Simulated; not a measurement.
# Energy of LiNbO2 along a shift of atoms along one path

System: LiNbO2 (P2₁/m, 8 atoms in the cell).
Method: DFT PBE, scalar-relativistic, plane waves, PAW, PAW set soft_1, no spin polarisation.

The 7 runs differ only in the geometry, by a shift of atoms along one path in a fixed cell. The shift s is measured from run 4: Nb4 moves along the Cartesian direction (0.00, 1.00, 0.00), and Nb3, O5, O6, O7 and O8 with it in fixed proportion. The structure derives from an entry of the Crystallography Open Database.

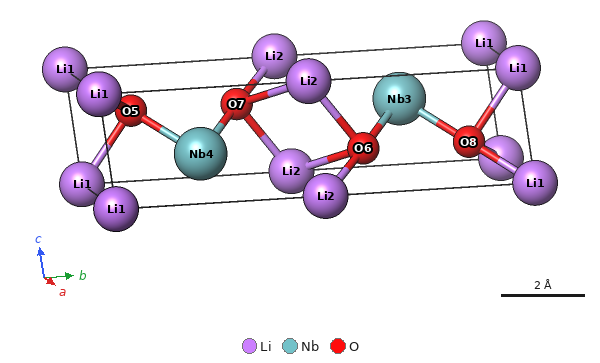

Figure 1. The structure of run 4 (ball-and-stick view of the cell of the calculation, set on other vectors, seen slightly off an axis; atoms are numbered from 1 in the order of the input). An atom can appear more than once, as a periodic image.

## Input of run 4
```yaml
crystal:
  lattice:
    - [2.9202095567, 0.0, 0.0]
    - [-1.4601047784, 2.5289756605, 0.0]
    - [0.0, 0.0, 10.5300815277]
  atoms:
    - { symbol: Li, position: [0.0, 0.0, 0.0] }
    - { symbol: Li, position: [0.0, 0.0, 0.5] }
    - { symbol: Nb, position: [0.2420042712, 0.6666666667, 0.75] }
    - { symbol: Nb, position: [0.7579957288, 0.3333333333, 0.25] }
    - { symbol: O, position: [0.4186577325, 0.6666666667, 0.1237808033] }
    - { symbol: O, position: [0.5813422675, 0.3333333333, 0.6237808033] }
    - { symbol: O, position: [0.4186577325, 0.6666666667, 0.3762191967] }
    - { symbol: O, position: [0.5813422675, 0.3333333333, 0.8762191967] }
basis:
  ecutwfc: 520.0
kpoints:
  mp_grid: { grid: [12, 12, 4] }
hamiltonian:
  xc: pbe
  pseudopotentials: { kind: paw, paw: { folder: soft_1 } }
scf:
  occupations: { method: gaussian, width: 0.05 }
output:
  forces: true
  stress: true
  eigenvalues: true
```

Command:
```bash
dft run input.yaml --threads 2 --pin off --max-ram 4096MiB --backend cpu --events-out ev --progress --plain --runs-dir out
```

Run 2 differs from it as follows:
```diff
-    - { symbol: Nb, position: [0.2420042712, 0.6666666667, 0.75] }
-    - { symbol: Nb, position: [0.7579957288, 0.3333333333, 0.25] }
-    - { symbol: O, position: [0.4186577325, 0.6666666667, 0.1237808033] }
-    - { symbol: O, position: [0.5813422675, 0.3333333333, 0.6237808033] }
-    - { symbol: O, position: [0.4186577325, 0.6666666667, 0.3762191967] }
-    - { symbol: O, position: [0.5813422675, 0.3333333333, 0.8762191967] }
+    - { symbol: Nb, position: [0.2947331298, 0.7721243839, 0.75] }
+    - { symbol: Nb, position: [0.7052668702, 0.2278756161, 0.25] }
+    - { symbol: O, position: [0.3693956677, 0.568142537, 0.1237808033] }
+    - { symbol: O, position: [0.6306043323, 0.431857463, 0.6237808033] }
+    - { symbol: O, position: [0.3693956677, 0.568142537, 0.3762191967] }
+    - { symbol: O, position: [0.6306043323, 0.431857463, 0.8762191967] }
```

## Results, with one run withheld

```csv
run,shift s of Nb4 (Å),"free energy per atom, from the lowest run given (meV)",pressure (GPa),gap on the mesh (eV),force along the path (eV/Å)
1,−0.4000,35.70,3.15,1.44,1.567
2,−0.2667,?,?,?,?
3,−0.1333,3.23,1.12,1.54,0.444
4,0.0000,0.00,1.05,1.57,−0.057
5,0.1333,5.15,1.50,1.56,−0.560
6,0.2667,18.42,2.35,1.52,−1.018
7,0.4000,38.36,3.47,1.46,−1.347
```

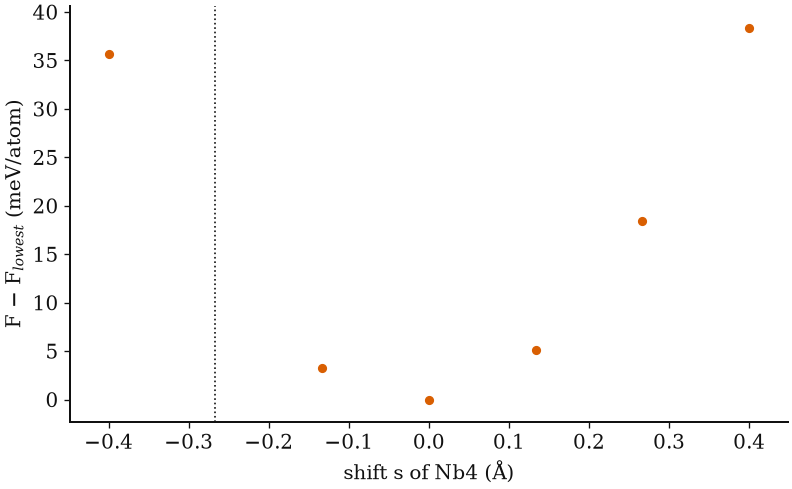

Figure 2. Free energy per atom of the runs given; the dotted line marks run 2.

What should run 2 give?

A cubic polynomial in the coordinate, fitted to the 6 runs given, misses them by at most 0.20 meV per atom. With x = s − 0.0444, it reads F = 0.9319 + 29.039 x + 226.69 x² − 33.284 x³ (meV per atom). At run 2 it gives 14.84 meV per atom, and the run itself gives 14.87. The slope of the fit gives a force −dF/ds of 0.973 eV/Å along the path (summed over the atoms that move), and the printed forces give 0.959 eV/Å. The fit has its minimum at s = −0.0188 Å. The gap on the mesh lies between 1.44 eV (run 1) and 1.57 eV (run 4); run 2 has 1.49 eV. These are gaps of this functional on this mesh, which can miss the band edges; they aren't the measured gap.

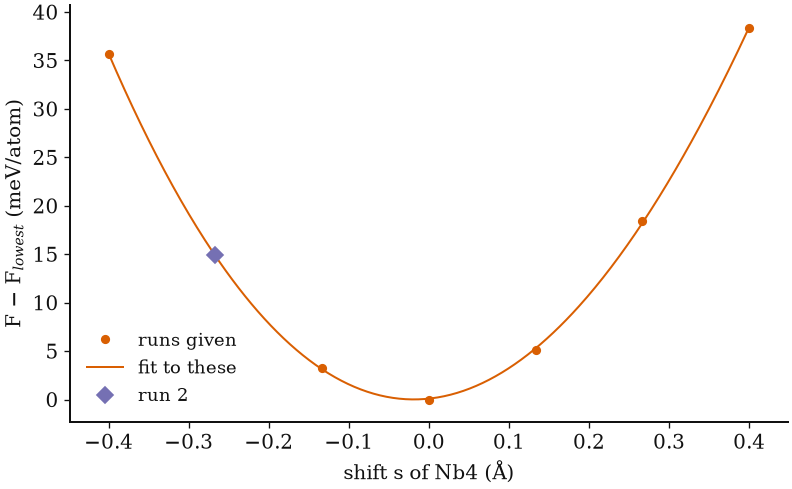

Figure 3. The fit and the withheld run.

## Output, shortened to warnings, some set-up lines, iterations and results (run 2)
```
Basis set: ecut = 520 eV, 2163 PW (Γ), exchange–correlation on 48×48×160 points (8 copies of the dense FFT grid, shifted against one another)
Symmetry: 4 space group operations
k-points: 222 of 576
Initial density: superposition of atomic densities (chi_scale 0.1, normalization cell, long waves kept (reshape's long-wave potential 0.14 eV rms))
[...]
SCF iter   1: F=—  HF=-11792.749826 eV  |F-HF|=—  |Δ(HF+E_count)|=         —  Δρ=5.40e-2  dr2=1.73e0  ethr=3.10e-3  ⟨swp⟩=6.6  Hψ=35589  notcnv=0
SCF iter   2: F=—  HF=-11792.742488 eV  |F-HF|=—  |Δ(HF+E_count)|=   7.34e-3  Δρ=3.06e-2  dr2=6.26e-1  ethr=3.08e-3  ⟨swp⟩=2.0  Hψ=10908  notcnv=0  defer=560
SCF iter   3: F=—  HF=-11792.766170 eV  |F-HF|=—  |Δ(HF+E_count)|=   2.37e-2  Δρ=4.51e-3  dr2=1.31e-2  ethr=1.12e-3  ⟨swp⟩=2.1  Hψ=11436  notcnv=0  defer=592
SCF iter   4: F=—  HF=-11792.771530 eV  |F-HF|=—  |Δ(HF+E_count)|=   5.36e-3  Δρ=1.39e-3  dr2=1.95e-3  ethr=2.35e-5  ⟨swp⟩=2.6  Hψ=14478  notcnv=0  defer=369
SCF iter   5: F=—  HF=-11792.772571 eV  |F-HF|=—  |Δ(HF+E_count)|=   1.04e-3  Δρ=3.71e-4  dr2=1.45e-4  ethr=3.48e-6  ⟨swp⟩=2.0  Hψ=10112  notcnv=0  defer=369
SCF iter   6: F=—  HF=-11792.772636 eV  |F-HF|=—  |Δ(HF+E_count)|=   6.57e-5  Δρ=7.22e-5  dr2=4.11e-6  ethr=2.59e-7  ⟨swp⟩=2.0  Hψ=10179  notcnv=0  defer=369
SCF iter   7: F=—  HF=-11792.772599 eV  |F-HF|=—  |Δ(HF+E_count)|=   3.72e-5  Δρ=1.36e-5  dr2=1.29e-7  ethr=7.34e-9  ⟨swp⟩=2.0  Hψ=10688  notcnv=0  defer=369
SCF iter   8: F=-11792.772599 eV  HF=-11792.772599 eV  |F-HF|=3.32e-9  |Δ(HF+E_count)|=   1.41e-7  Δρ=3.26e-6  dr2=7.53e-9  ethr=1.79e-10  ⟨swp⟩=8.9  Hψ=29778  notcnv=0
SCF 1 converged in 8 iterations: F = -11792.772599 eV  dr2 = 7.53e-9
SCF converged after 8 iterations
Free energy (F): -11792.772599 eV
Harris-Foulkes:  -11792.772599 eV  (|F-HF|=3.32e-9)
Internal energy: -11792.772599 eV  (E = F + TS)
E sigma→0 (E₀):  -11792.772599 eV
Fermi energy:    13.990973 eV
--- Per-component energies (eV) ---
  E_band       = -343.608036
  E_kinetic    = 1460.714712
  E_local      = -3219.164414  (includes V_loc(G=0)·N_el)
  E_nonlocal   = 356.159338
  E_hartree    = 1147.958880
  E_xc         = -640.252372
  E_vxc        = -795.995304  (∫ρ·V_xc dr)
  E_paw        = -6861.829639  (= ΣΔE_a)
  E_vpaw       = -441.241154  (= ΣTr[D̂ρ^β])
  E_aug_tail   = 0.001039  (compensation charges beyond the density's cutoff)
  E_ewald      = -4036.360142
  E_smearing   = -0.000000  (= −TS)
  E_closure    = -0.000000  (closes the sum)
  Σ components = -11792.772599   (vs F -11792.772599, Δ=0.00e0)
--- Forces (eV/Å), atoms counted from 1 ---
  atom   1  Li     0.00000000    -0.00000000    -0.00000000
  atom   2  Li     0.00000000    -0.00000000     0.00000000
  atom   3  Nb     0.40276168    -0.36327852     0.00000000
  atom   4  Nb    -0.40276168     0.36327852     0.00000000
  atom   5  O     -0.00342408     0.06214329     0.27207777
  atom   6  O      0.00342408    -0.06214329     0.27207777
  atom   7  O     -0.00342408     0.06214329    -0.27207777
  atom   8  O      0.00342408    -0.06214329    -0.27207777
  max |Σ_I F_I| component: 5.59e-17 eV/Å
--- Stress (GPa, compression-positive) ---
        1.972121      -1.543654       0.000000
       -1.543661      -0.376326       0.000000
        0.000000       0.000000       3.778758
  P = ⅓ Tr σ = 1.7915 GPa (17.915 kbar)
```

Cost: 7 timed runs behind this (PBE single point; inputs of 8 atoms) needed 39 to 40 s of wall time each (median 40 s), on 2 threads of Arm Neoverse N1. The hosts were shared with other jobs. The program was a development build.
